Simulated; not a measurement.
# ZnS (F-43m): In_Zn, q = −1

Aim: the structure, spin and electronic states of In_Zn in ZnS (F-43m) with charge −1. The model is a cell of 54 host atoms with 1 Zn taken out and 1 In put in.

Program: an electronic-structure code. Level of theory: plane-wave PAW DFT, r2SCAN; relaxation and single points of a defect supercell at fixed charge in a uniform background. Results are calculated unless marked as measured.

### Step 1. The starting structure

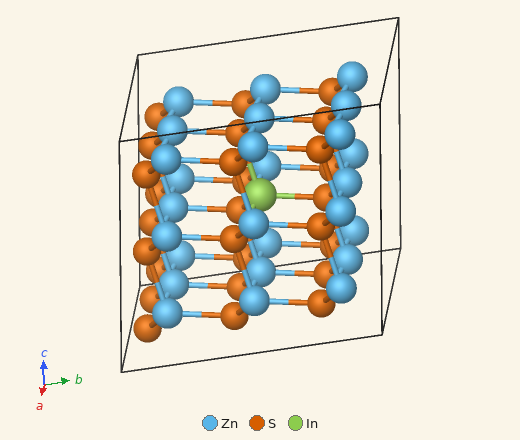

The cell as given, slightly off an axis (zinc blue, sulfur orange, indium green).

The cell holds 54 atoms: 26 Zn, 27 S and 1 In. Cell: a = 11.435 Å, b = 11.435 Å, c = 11.435 Å, α = 60.0°, β = 60.0°, γ = 60.0°. It derives from ZnS (space group F-43m). Nearest the centre at fractional (0.667, 0.333, 0.667): In47 at 0.00 Å, S22 at 2.33 Å, S40 at 2.33 Å, S24 at 2.33 Å, S28 at 2.33 Å, Zn43 at 3.81 Å, Zn35 at 3.81 Å, Zn11 at 3.81 Å. The cell carries charge −1.

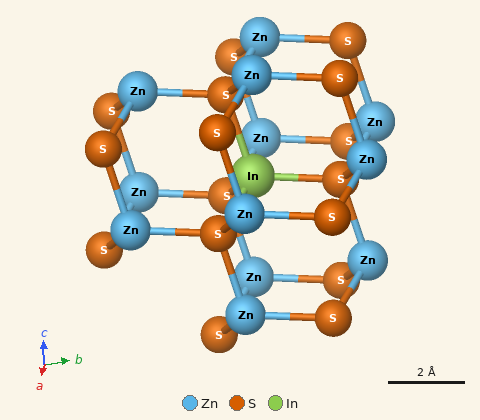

The atoms within 5 Å of the centre.

Screening for the image-charge correction: ε∞ = 6.09, ε0 = 9.21, computed on the host (DFPT, PBEsol, on the r2SCAN cell), and a cell off the functional's own equilibrium shifts the ionic part.

The cell's shortest repeat is 11.4 Å.

### Step 2. Relaxation, r2SCAN

Each atom starts 0.05 Å or so off its site in a random direction: a symmetric start keeps its symmetry, and would miss off-centre moves and Jahn–Teller distortions. Forces are taken at one point at (¼, ¼, ¼). The cell holds 1 electron more than the neutral one, with a uniform background that keeps it neutral on the whole.

Contents of qm1.relax/input.yaml:

```yaml
crystal:
  lattice:
    - [0.0, 8.08548368, 8.08548368]
    - [8.08548368, 0.0, 8.08548368]
    - [8.08548368, 8.08548368, 0.0]
  atoms:
    - { symbol: Zn, position: [0.0, 0.0, 0.0] }
    - { symbol: S, position: [0.25, 0.25, 0.25] }
    - { symbol: Zn, position: [0.0, 0.0, 0.33333333] }
    - { symbol: S, position: [0.25, 0.25, 0.58333333] }
    - { symbol: Zn, position: [0.0, 0.0, 0.66666667] }
    - { symbol: S, position: [0.25, 0.25, 0.91666667] }
    - { symbol: Zn, position: [0.0, 0.33333333, 0.0] }
    - { symbol: S, position: [0.25, 0.58333333, 0.25] }
    - { symbol: Zn, position: [0.0, 0.33333333, 0.33333333] }
    - { symbol: S, position: [0.25, 0.58333333, 0.58333333] }
    - { symbol: Zn, position: [0.0, 0.33333333, 0.66666667] }
    - { symbol: S, position: [0.25, 0.58333333, 0.91666667] }
    - { symbol: Zn, position: [0.0, 0.66666667, 0.0] }
    - { symbol: S, position: [0.25, 0.91666667, 0.25] }
    - { symbol: Zn, position: [0.0, 0.66666667, 0.33333333] }
    - { symbol: S, position: [0.25, 0.91666667, 0.58333333] }
    - { symbol: Zn, position: [0.0, 0.66666667, 0.66666667] }
    - { symbol: S, position: [0.25, 0.91666667, 0.91666667] }
    - { symbol: Zn, position: [0.33333333, 0.0, 0.0] }
    - { symbol: S, position: [0.58333333, 0.25, 0.25] }
    - { symbol: Zn, position: [0.33333333, 0.0, 0.33333333] }
    - { symbol: S, position: [0.58333333, 0.25, 0.58333333] }
    - { symbol: Zn, position: [0.33333333, 0.0, 0.66666667] }
    - { symbol: S, position: [0.58333333, 0.25, 0.91666667] }
    - { symbol: Zn, position: [0.33333333, 0.33333333, 0.0] }
    - { symbol: S, position: [0.58333333, 0.58333333, 0.25] }
    - { symbol: Zn, position: [0.33333333, 0.33333333, 0.33333333] }
    - { symbol: S, position: [0.58333333, 0.58333333, 0.58333333] }
    - { symbol: Zn, position: [0.33333333, 0.33333333, 0.66666667] }
    - { symbol: S, position: [0.58333333, 0.58333333, 0.91666667] }
    - { symbol: Zn, position: [0.33333333, 0.66666667, 0.0] }
    - { symbol: S, position: [0.58333333, 0.91666667, 0.25] }
    - { symbol: Zn, position: [0.33333333, 0.66666667, 0.33333333] }
    - { symbol: S, position: [0.58333333, 0.91666667, 0.58333333] }
    - { symbol: Zn, position: [0.33333333, 0.66666667, 0.66666667] }
    - { symbol: S, position: [0.58333333, 0.91666667, 0.91666667] }
    - { symbol: Zn, position: [0.66666667, 0.0, 0.0] }
    - { symbol: S, position: [0.91666667, 0.25, 0.25] }
    - { symbol: Zn, position: [0.66666667, 0.0, 0.33333333] }
    - { symbol: S, position: [0.91666667, 0.25, 0.58333333] }
    - { symbol: Zn, position: [0.66666667, 0.0, 0.66666667] }
    - { symbol: S, position: [0.91666667, 0.25, 0.91666667] }
    - { symbol: Zn, position: [0.66666667, 0.33333333, 0.0] }
    - { symbol: S, position: [0.91666667, 0.58333333, 0.25] }
    - { symbol: Zn, position: [0.66666667, 0.33333333, 0.33333333] }
    - { symbol: S, position: [0.91666667, 0.58333333, 0.58333333] }
    - { symbol: In, position: [0.66666667, 0.33333333, 0.66666667] }
    - { symbol: S, position: [0.91666667, 0.58333333, 0.91666667] }
    - { symbol: Zn, position: [0.66666667, 0.66666667, 0.0] }
    - { symbol: S, position: [0.91666667, 0.91666667, 0.25] }
    - { symbol: Zn, position: [0.66666667, 0.66666667, 0.33333333] }
    - { symbol: S, position: [0.91666667, 0.91666667, 0.58333333] }
    - { symbol: Zn, position: [0.66666667, 0.66666667, 0.66666667] }
    - { symbol: S, position: [0.91666667, 0.91666667, 0.91666667] }
  host:
    repeats: [3, 3, 3]
    atoms:
      - { symbol: Zn, position: [0.0, 0.0, 0.0] }
      - { symbol: S, position: [0.75, 0.75, 0.75] }
total_charge: -1
basis:
  ecutwfc: 500
  xc_grid: 2
hamiltonian:
  xc: r2scan
  pseudopotentials: { kind: paw, paw: { folder: soft_1 } }
kpoints:
  mp_grid: { grid: [1, 1, 1], shift: [0.25, 0.25, 0.25] }
scf:
  occupations: { method: fixed }
  max_iter: 60
output:
  forces: true
  charged_corrections:
    epsilon: 6.09
    static_epsilon: 9.21
    defect_position: [0.666667, 0.333333, 0.666667]
relax:
  f_tol: 0.02
  max_steps: 80
  random_displacement: { amplitude: 0.05, seed: 9948 }
checkpoint:
  write: "../qm1.relax.run"
  compress: false
  write_wavefunctions: true
  write_every: 100000
```

Run with:

```
$ dft run input.yaml --threads 4 --pin off --max-ram 15073MiB --backend cpu --events-out ev --progress --plain --runs-dir out
```

Numbers of over 12 decimals in the logs are rounded to 6 here.

Log:

```text
[... repeated set-up lines and file paths are left out, and long positions are rounded to six places ...]
Engine: dft, aarch64-unknown-linux-gnu
Pseudopotentials: kind: paw
Pseudopotential: Zn, paw, valence charge 12, recommended cutoff 500 eV (meta_gga), soft_1/Zn.paw
Pseudopotential: S, paw, valence charge 6, recommended cutoff 500 eV (meta_gga), soft_1/S.paw
Pseudopotential: In, paw, valence charge 13, recommended cutoff 500 eV (meta_gga), soft_1/In.paw
Functional definition: r2SCAN
  parameter k0 = 0.174
  parameter k1 = 0.065
  parameter a1 = 4.9479
  exchange = r2scan_x(k0 = k0, k1 = k1, a1 = a1)
  correlation = r2scan_c
Crystal: 54 atoms, lattice volume = 1057.178 Å³
Basis set: ecut = 500 eV, 26813 PW (Γ), exchange–correlation on 180×180×180 points (8 copies of the dense FFT grid, shifted against one another)
Bands: 298, of which v1, the nominal top of the filled ones, is band 244 counted from 1 (243 counted from 0)
Symmetry: 1 space group operations
k-points: 1
Non-local potential: Zn, projectors of the file, l = 0: 2, l = 1: 2, l = 2: 3, l = 3: 1
Non-local potential: S, projectors of the file, l = 0: 2, l = 1: 2, l = 2: 1
Non-local potential: In, projectors of the file, l = 0: 2, l = 1: 2, l = 2: 2, l = 3: 1
PAW form: soft (Blöchl's): semilocal exchange-correlation on the pseudo side does not see the compensation charge
PAW frozen core: Zn, regenerated for the run's functional (the file was generated under x = pbe(κ = 0.804, μ = 0.219515), c = pbe(β = 0.066725))
PAW frozen core: S, regenerated for the run's functional (the file was generated under x = pbe(κ = 0.804, μ = 0.219515), c = pbe(β = 0.066725))
PAW frozen core: In, regenerated for the run's functional (the file was generated under x = pbe(κ = 0.804, μ = 0.219515), c = pbe(β = 0.066725))
PAW one-centre angular grid: Zn, 590 points (default); XC on 160 Gauss nodes
PAW one-centre angular grid: S, 302 points (default); XC on 160 Gauss nodes
PAW one-centre angular grid: In, 590 points (default); XC on 160 Gauss nodes
Initial density: superposition of atomic densities (chi_scale 0.1, normalization cell, long waves kept (reshape's long-wave potential 0.02 eV rms))
Initial wavefunctions: pseudopotential atomic-orbital guess
Functional: x = r2scan, c = r2scan; τ floored in thin density (d = 2e-4 eV/Å³)
iter 1 solved again at ethr=2.59e-3 eV; its pass at ethr=3.10e-3 eV (dr2=1.27e1 eV) is discarded
SCF iter   1: F=—  HF=-116574.815758 eV  |F-HF|=—  |Δ(HF+E_count)|=         —  Δρ=4.52e-2  dr2=1.27e1  dr2_τ=4.60e-1  ethr=2.59e-3  ⟨swp⟩=1.0  Hψ=1420  notcnv=0  defer=49
preconditioner: auto → Resta (q_TF=auto, 2.398 Å⁻¹)  ε∞=5.5  [insulator: Δε(μ)=0.746 eV  Ē_g=11.930 eV  n_scr=258 (ndim 8)  ℏωp=25.2 eV  f_vac=0.000  ε∞_Penn≈5.5]
SCF iter   2: F=—  HF=-116574.268313 eV  |F-HF|=—  |Δ(HF+E_count)|=   5.47e-1  Δρ=1.85e-2  dr2=2.92e0  dr2_τ=3.15e-2  ethr=2.59e-3  ⟨swp⟩=2.0  Hψ=466  notcnv=0  defer=52
SCF iter   3: F=—  HF=-116574.542841 eV  |F-HF|=—  |Δ(HF+E_count)|=   2.75e-1  Δρ=1.21e-2  dr2=9.31e-1  dr2_τ=1.26e-2  ethr=5.98e-4  ⟨swp⟩=2.0  Hψ=465  notcnv=0  defer=52
SCF iter   4: F=—  HF=-116574.411773 eV  |F-HF|=—  |Δ(HF+E_count)|=   1.31e-1  Δρ=2.90e-3  dr2=5.80e-2  dr2_τ=9.26e-4  ethr=1.91e-4  ⟨swp⟩=2.0  Hψ=544  notcnv=0  defer=52
SCF iter   5: F=—  HF=-116574.427619 eV  |F-HF|=—  |Δ(HF+E_count)|=   1.58e-2  Δρ=4.58e-4  dr2=2.04e-3  dr2_τ=2.00e-4  ethr=1.19e-5  ⟨swp⟩=2.0  Hψ=464  notcnv=0  defer=52
SCF iter   6: F=—  HF=-116574.429031 eV  |F-HF|=—  |Δ(HF+E_count)|=   1.41e-3  Δρ=2.92e-4  dr2=5.55e-4  dr2_τ=6.40e-6  ethr=4.19e-7  ⟨swp⟩=2.0  Hψ=542  notcnv=0  defer=52
SCF iter   7: F=—  HF=-116574.429040 eV  |F-HF|=—  |Δ(HF+E_count)|=   9.74e-6  Δρ=1.70e-4  dr2=1.99e-4  dr2_τ=2.08e-6  ethr=1.14e-7  ⟨swp⟩=2.0  Hψ=462  notcnv=0  defer=52
SCF iter   8: F=—  HF=-116574.429024 eV  |F-HF|=—  |Δ(HF+E_count)|=   1.61e-5  Δρ=3.69e-5  dr2=1.77e-5  dr2_τ=2.89e-7  ethr=4.07e-8  ⟨swp⟩=2.0  Hψ=494  notcnv=0  defer=52
SCF iter   9: F=-116574.429025 eV  HF=-116574.429025 eV  |F-HF|=4.32e-7  |Δ(HF+E_count)|=   3.96e-7  Δρ=1.82e-5  dr2=1.71e-6  dr2_τ=2.23e-8  ethr=2.05e-9  ⟨swp⟩=5.0  Hψ=1094  notcnv=0
SCF 1 converged in 9 iterations: F = -116574.429025 eV  dr2 = 1.71e-6
  greatest PAW one-centre occupation: 0.983 electrons in one spin orbital (limit 2), on the Zn atom at site 50 (counted from 0), in its partial waves of l = 2
relax step   1: F+E_penalty+E_count = -116574.42902509 eV  Δ(F+E_penalty+E_count) = +0.000e0 eV  max|allowed force component| = 2.044e0 eV/Å  Δτ_max = 0.0000 Å  (9 SCF iters, dr2 threshold 1.00e-5 eV, accepted)
[... the SCF cycles and remarks between the steps are left out from here to the last step ...]
relax step   2: F+E_penalty+E_count = -116575.63549644 eV  Δ(F+E_penalty+E_count) = -1.206e0 eV  max|allowed force component| = 6.650e-1 eV/Å  Δτ_max = 0.1733 Å  (6 SCF iters, dr2 threshold 1.00e-4 eV, accepted)
relax step   3: F+E_penalty+E_count = -116576.00004307 eV  Δ(F+E_penalty+E_count) = -3.645e-1 eV  max|allowed force component| = 3.287e-1 eV/Å  Δτ_max = 0.1772 Å  (7 SCF iters, dr2 threshold 2.76e-5 eV, accepted)
relax step   4: F+E_penalty+E_count = -116576.13709007 eV  Δ(F+E_penalty+E_count) = -1.370e-1 eV  max|allowed force component| = 2.349e-1 eV/Å  Δτ_max = 0.1601 Å  (7 SCF iters, dr2 threshold 1.14e-5 eV, accepted)
relax step   5: F+E_penalty+E_count = -116576.21239361 eV  Δ(F+E_penalty+E_count) = -7.530e-2 eV  max|allowed force component| = 2.205e-1 eV/Å  Δτ_max = 0.1921 Å  (7 SCF iters, dr2 threshold 1.35e-5 eV, accepted)
relax step   6: F+E_penalty+E_count = -116576.32150561 eV  Δ(F+E_penalty+E_count) = -1.091e-1 eV  max|allowed force component| = 1.990e-1 eV/Å  Δτ_max = 0.1939 Å  (6 SCF iters, dr2 threshold 2.48e-5 eV, accepted)
relax step   7: F+E_penalty+E_count = -116576.38862320 eV  Δ(F+E_penalty+E_count) = -6.712e-2 eV  max|allowed force component| = 1.244e-1 eV/Å  Δτ_max = 0.1963 Å  (6 SCF iters, dr2 threshold 3.23e-5 eV, accepted)
relax step   8: F+E_penalty+E_count = -116576.41777401 eV  Δ(F+E_penalty+E_count) = -2.915e-2 eV  max|allowed force component| = 7.533e-2 eV/Å  Δτ_max = 0.1836 Å  (7 SCF iters, dr2 threshold 6.05e-6 eV, accepted)
relax step   9: F+E_penalty+E_count = -116576.42265508 eV  Δ(F+E_penalty+E_count) = -4.881e-3 eV  max|allowed force component| = 6.623e-2 eV/Å  Δτ_max = 0.0509 Å  (7 SCF iters, dr2 threshold 2.08e-6 eV, accepted)
relax step  10: F+E_penalty+E_count = -116576.42556330 eV  Δ(F+E_penalty+E_count) = -2.908e-3 eV  max|allowed force component| = 1.051e-2 eV/Å  Δτ_max = 0.0228 Å  (6 SCF iters, dr2 threshold 1.61e-6 eV, accepted)
iter 1 solved again at ethr=1.37e-10 eV; its pass at ethr=3.10e-3 eV (dr2=6.70e-7 eV) is discarded
SCF iter   1: F=—  HF=-116576.425563 eV  |F-HF|=—  |Δ(HF+E_count)|=         —  Δρ=6.45e-6  dr2=6.71e-7  dr2_τ=1.05e-8  ethr=1.37e-10  ⟨swp⟩=1.0  Hψ=757  notcnv=0  defer=45
SCF iter   2: F=—  HF=-116576.425563 eV  |F-HF|=—  |Δ(HF+E_count)|=   6.38e-8  Δρ=3.70e-6  dr2=3.00e-7  dr2_τ=2.56e-9  ethr=1.37e-10  ⟨swp⟩=2.0  Hψ=405  notcnv=0  defer=45
SCF iter   3: F=—  HF=-116576.425564 eV  |F-HF|=—  |Δ(HF+E_count)|=   1.02e-7  Δρ=3.81e-6  dr2=1.12e-7  dr2_τ=1.15e-9  ethr=6.14e-11  ⟨swp⟩=2.0  Hψ=469  notcnv=0  defer=45
SCF iter   4: F=-116576.425563 eV  HF=-116576.425563 eV  |F-HF|=6.11e-10  |Δ(HF+E_count)|=   2.67e-8  Δρ=6.01e-7  dr2=4.54e-9  dr2_τ=7.99e-11  ethr=2.05e-11  ⟨swp⟩=5.0  Hψ=1070  notcnv=0
SCF 11 converged in 4 iterations: F = -116576.425563 eV  dr2 = 4.54e-9
relax step  11: F+E_penalty+E_count = -116576.42556350 eV  Δ(F+E_penalty+E_count) = -1.996e-7 eV  max|allowed force component| = 1.052e-2 eV/Å  Δτ_max = 0.0000 Å  (4 SCF iters, accepted)
NSCF: frozen V_eff on 1 k-points
the band table was solved once a step of the walk had ended and its energy, with any forces and stress, was formed, with the checks that follow a solve (1297 applications of the Hamiltonian). They found nothing against the state; [...]
iter 1 solved again at ethr=1.00e-12 eV; its pass at ethr=3.10e-3 eV (dr2=4.60e-9 eV) is discarded
SCF iter   1: F=—  HF=-116576.425563 eV  |F-HF|=—  |Δ(HF+E_count)|=         —  Δρ=6.02e-7  dr2=4.54e-9  dr2_τ=7.99e-11  ethr=1.00e-12  ⟨swp⟩=2.0  Hψ=1071  notcnv=0
SCF iter   2: F=-116576.425563 eV  HF=-116576.425563 eV  |F-HF|=8.73e-11  |Δ(HF+E_count)|=  3.20e-10  Δρ=3.32e-7  dr2=1.92e-9  dr2_τ=1.34e-11  ethr=1.00e-12  ⟨swp⟩=3.0  Hψ=610  notcnv=0
SCF 12 converged in 2 iterations: F = -116576.425563 eV  dr2 = 1.92e-9
NSCF: frozen V_eff on 1 k-points
the band table was solved once a step of the walk had ended and its energy, with any forces and stress, was formed, with the checks that follow a solve (902 applications of the Hamiltonian). They found nothing against the state; [...]
SCF converged after 2 iterations
Free energy (F): -116576.425563 eV
Harris-Foulkes:  -116576.425563 eV  (|F-HF|=8.73e-11)
Internal energy: -116576.425563 eV  (E = F + TS)
E sigma→0 (E₀):  -116576.425563 eV
Fermi energy:    7.691085 eV
--- Per-component energies (eV) ---
  E_band       = -36.832901
  E_kinetic    = 6902.372716
  E_local      = -60349.635096  (includes V_loc(G=0)·N_el)
  E_nonlocal   = 22749.160718
  E_hartree    = 23117.551064
  E_xc         = -4235.290221
  E_vxc        = -3859.578259  (∫ρ·V_xc dr)
  E_paw        = -70719.406319  (= ΣΔE_a)
  E_vpaw       = -11903.420338  (= ΣTr[D̂ρ^β])
  E_aug_tail   = 0.001763  (compensation charges beyond the density's cutoff)
  E_vtau       = 189.163647  (kinetic-family band-sum trace: ∫τ·v_τ [+ j·A + Jᵃ·Aᵃ] dr)
  E_ewald      = -34034.433998
  E_core_change = -6.746190  (= ΣΔE_core)
  E_smearing   = -0.000000  (= −TS)
  E_closure    = 0.000000  (closes the sum)
  E_deformation_potential = -12.086707  (in the stress; not in F)
  Σ components = -116576.425563   (vs F -116576.425563, Δ=0.00e0)
--- Forces (eV/Å), atoms counted from 1 ---
  atom   1  Zn     0.00122896    -0.00127978     0.00132954
  atom   2  S     -0.00248537    -0.00078066    -0.00285926
  [... 8 atoms left out ...]
  atom  11  Zn     0.00002469     0.00012977     0.00153724
  [... 10 atoms left out ...]
  atom  22  S      0.00317248     0.00331367     0.00286626
  [... 1 atom left out ...]
  atom  24  S      0.00146358     0.00058206    -0.00947286
  atom  25  Zn     0.00087796    -0.00050770     0.00202153
  [... 2 atoms left out ...]
  atom  28  S      0.00111414    -0.00969827     0.00075958
  [... 6 atoms left out ...]
  atom  35  Zn     0.00151011     0.00119058     0.00088730
  [... 4 atoms left out ...]
  atom  40  S     -0.01051550     0.00105153     0.00079913
  [... 2 atoms left out ...]
  atom  43  Zn     0.00167695     0.00166932    -0.00007166
  [... 3 atoms left out ...]
  atom  47  In     0.00283309     0.00227458    -0.00051240
  [... 5 atoms left out ...]
  atom  53  Zn     0.00002639    -0.00037396     0.00142175
  [... 1 atom left out ...]
  max |Σ_I F_I| component: 1.51e-4 eV/Å
--- Charged-cell corrections in eV (Makov–Payne, q = -1.000 e, ε = 9.210) ---
  F (periodic)     = -116576.425563  (uncorrected; the corrections below are reported, never added to it)
  E_corr1          = +0.221642  (monopole, q²α_M/2εL)
  F Makov-Payne    = -116576.203921  (F + E_corr1; no measured alignment; for a localised charge, not one spread in a band: unchecked)
  no potential alignment in this run, which stands beside a crystal: run the host's input off dft write-host-input, and read the two finished runs by dft place-levels (neither reads a slab, a wire or a sheet, whose cell leaves a vacuum)
--- Band table (eV) ---
  k-point 0: bands = ["-7.9733", "-7.5983", "-7.4632", "-7.4630", [... 290 left out ...] "12.8773", "12.8773", "13.0170", "13.0171"]
--- Relaxed structure (11 steps of the walk, 11 accepted, 0 SCFs on fresh bases) ---
  F+E_penalty+E_count = -116576.42556350 eV   max|allowed force component| = 1.052e-2 eV/Å
  atoms:
    - { symbol: Zn, position: [-0.001342, -0.002473, -0.001500] }
    - { symbol: S, position: [0.250485, 0.249702, 0.250279] }
    [... 8 atoms left out ...]
    - { symbol: Zn, position: [0.004312, 0.330082, 0.663187] }
    [... 10 atoms left out ...]
    - { symbol: S, position: [0.593220, 0.259978, 0.592989] }
    [... 1 atom left out ...]
    - { symbol: S, position: [0.562903, 0.229649, 0.959443] }
    - { symbol: Zn, position: [0.323595, 0.331127, 0.004016] }
    [... 2 atoms left out ...]
    - { symbol: S, position: [0.562826, 0.626579, 0.562674] }
    [... 6 atoms left out ...]
    - { symbol: Zn, position: [0.323555, 0.670917, 0.664275] }
    [... 4 atoms left out ...]
    - { symbol: S, position: [0.959781, 0.229605, 0.562695] }
    [... 2 atoms left out ...]
    - { symbol: Zn, position: [0.663334, 0.330107, 0.004052] }
    [... 3 atoms left out ...]
    - { symbol: In, position: [0.702833, 0.369617, 0.702486] }
    [... 5 atoms left out ...]
    - { symbol: Zn, position: [0.663324, 0.671056, 0.663197] }
    [... 1 atom left out ...]
```

Wall time 4.8 min (4 threads of Arm Neoverse V2, shared host); peak memory 2.9 GiB.

Step by step:

| step | energy less that of the first step (eV) | largest force component (eV/Å) |
| --- | --- | --- |
| 1 | 0.0000 | 2.0444 |
| 2 | -1.2065 | 0.6650 |
| 3 | -1.5710 | 0.3287 |
| 4 | -1.7081 | 0.2349 |
| 5 | -1.7834 | 0.2205 |
| 6 | -1.8925 | 0.1990 |
| 7 | -1.9596 | 0.1244 |
| 8 | -1.9887 | 0.0753 |
| 9 | -1.9936 | 0.0662 |
| 10 | -1.9965 | 0.0105 |
| 11 | -1.9965 | 0.0105 |

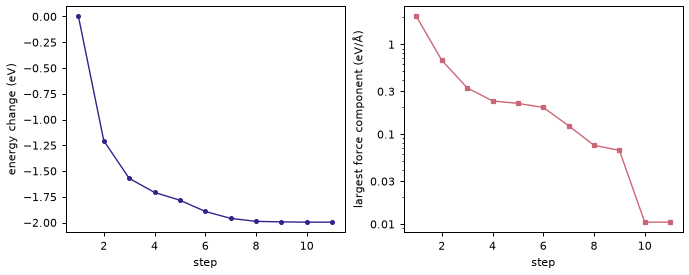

Energy and largest force along the relaxation.

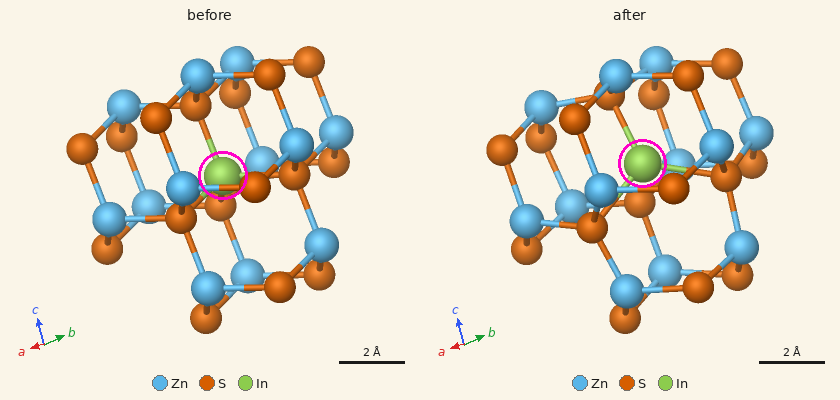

Before and after: the atoms that start within 5 Å of the centre. In47, which moves most, is ringed if it is among them.

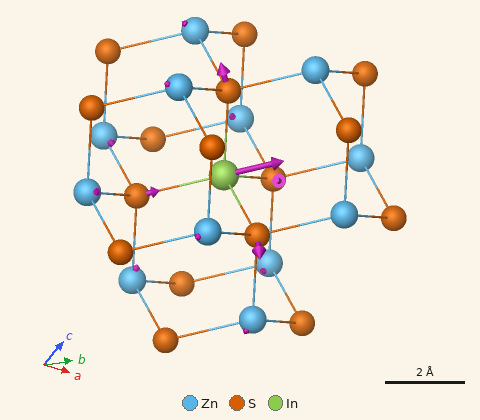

Displacements in the relaxation from the typed sites near the centre, exaggerated; the longest in the cell stands for 1.01 Å.

The atoms that moved most (Å, from the sites as typed, ahead of the random displacement):

| atom | dx | dy | dz | length |
| --- | --- | --- | --- | --- |
| In47 | 0.583 | 0.582 | 0.584 | 1.010 |
| S28 | 0.182 | -0.333 | 0.182 | 0.421 |
| S40 | -0.332 | 0.182 | 0.182 | 0.420 |
| S24 | 0.181 | 0.181 | -0.332 | 0.419 |
| S22 | 0.158 | 0.158 | 0.159 | 0.274 |
| Zn29 | -0.050 | 0.088 | 0.088 | 0.134 |
| Zn41 | 0.088 | -0.051 | 0.088 | 0.134 |
| Zn45 | 0.088 | 0.088 | -0.050 | 0.134 |

The largest force component ends at 0.0105 eV/Å, within the tolerance of 0.02 eV/Å. The energy fell by 2.00 eV, counted from the randomly displaced start.

Neighbours of In47 at the end:

| atom | distance (Å) |
| --- | --- |
| S40 | 2.629 |
| S28 | 2.629 |
| S24 | 2.629 |
| Zn53 | 3.063 |
| Zn11 | 3.064 |
| Zn43 | 3.064 |
| S22 | 3.069 |
| S46 | 3.602 |
| S42 | 3.603 |
| S30 | 3.603 |

(Continued in part 2 of 2.)

[Logs are printed without paths, hosts, clocks, repeated set-up lines and the standing remarks that a program may print on its own settings, such as how far it seeks lower states.]

[Hosts, paths, dates, database ids (printed as entryN), source tags and the programs' standing remarks are cut or masked in the printed files.]

[A defect's name tells the site on which it was built; relaxed atoms can leave that site.]

[For some hosts the program warned that the k-mesh of the response run may be too coarse for force constants and the static dielectric constant; such warnings are not shown here.]
